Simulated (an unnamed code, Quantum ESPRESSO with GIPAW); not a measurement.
# Assigning the 39K lines of K4Br2O

The values are calculated: DFT, PBE, plane-wave PAW (pslibrary 1.0.0 recipes), scalar-relativistic, GIPAW shieldings (Quantum ESPRESSO with GIPAW, a patched development version); field gradients by the unnamed code. Shieldings are without the macroscopic shape term, which is common to all sites.

```
CELL_PARAMETERS angstrom
-2.57250 2.57250 8.26350
2.57250 -2.57250 8.26350
2.57250 2.57250 -8.26350
ATOMIC_POSITIONS crystal
Br 0.64610 0.64610 0.00000
Br 0.35390 0.35390 0.00000
K 0.84470 0.84470 0.00000
K 0.15530 0.15530 0.00000
K 0.00000 0.50000 0.50000
K 0.50000 0.00000 0.50000
O 0.00000 0.00000 0.00000
```

The cell is an entry of the Crystallography Open Database; it need not be the form that is stable at ambient conditions.

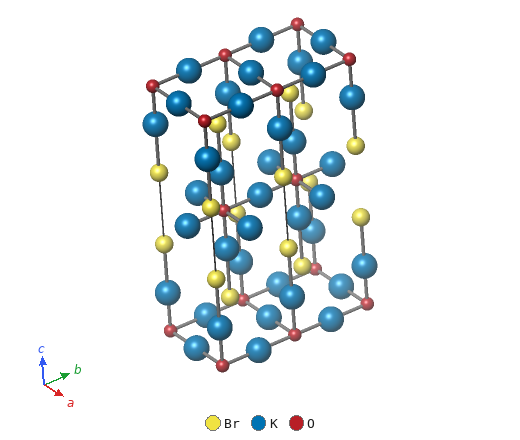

The structure (bromine yellow, potassium blue, oxygen red). 1×2×1 conventional cells are drawn. Some periodic images of atoms are drawn too.

The K sites:

```tsv
site	atom no.	atoms in cell	site symmetry	surroundings	bonds (Å)
K(1)	3	2	4mm	KOBr5	2.57 to 3.64
K(2)	5	2	mmm	KO2Br4	2.57 to 3.53
```

The lines, in order of position:

```tsv
line	σ_iso (ppm)	relative area	span (ppm)	skew	|C_Q| (MHz)	η_Q
A	1153.0	1	126.4	1.00	7.00	0.00
B	1082.7	1	205.8	0.98	12.75	0.06
```

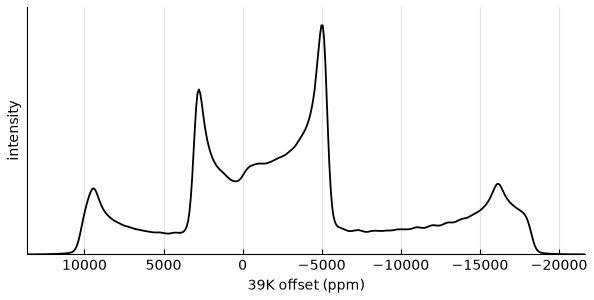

Simulated spectrum: 39K static powder, 14.1 T (28.0 MHz), central transition to second order, lines broadened by 569 ppm; the axis counts ppm from the isotropic position of the most shielded site, as −Δσ; rigid lattice, with dipolar and J couplings and satellite transitions left out. Most prominent maxima (ppm: height): 9428: 0.29, 2771: 0.72, -4981: 1.00, -16188: 0.31.

Assign each line to a crystallographic site.

The calculated assignment is A is K(1) (KOBr5); B is K(2) (KO2Br4). K(1) lies on an axis of order three or more, which demands η_Q = 0 and an axial or isotropic tensor.

Wall times in the study that this comes from, which may hold more runs than are used here (PBE, K4Br2O, 7 atoms), on shared hosts:

| program | run | k-mesh | cutoff | hardware | wall time |
| --- | --- | --- | --- | --- | --- |
| unnamed code | SCF and fields at the nuclei | 5×5×5 | 420 eV | 4 threads of Arm Neoverse V2 | 2.6 s |

Each time is that of one step. Some steps read the files of earlier runs, which need not all be listed here.

[Banner, clock, file and message-heading lines were taken out of the pw.x and gipaw.x logs.]

[Logs are printed without paths, hosts, clocks, repeated set-up lines and the standing remarks that a program may print on its own settings, such as how far it seeks lower states.]

[Hosts, paths, dates, database ids (printed as entryN), source tags and the programs' standing remarks are cut or masked in the printed files.]

[This study's Quantum ESPRESSO runs used a patched development version (8.0dev).]
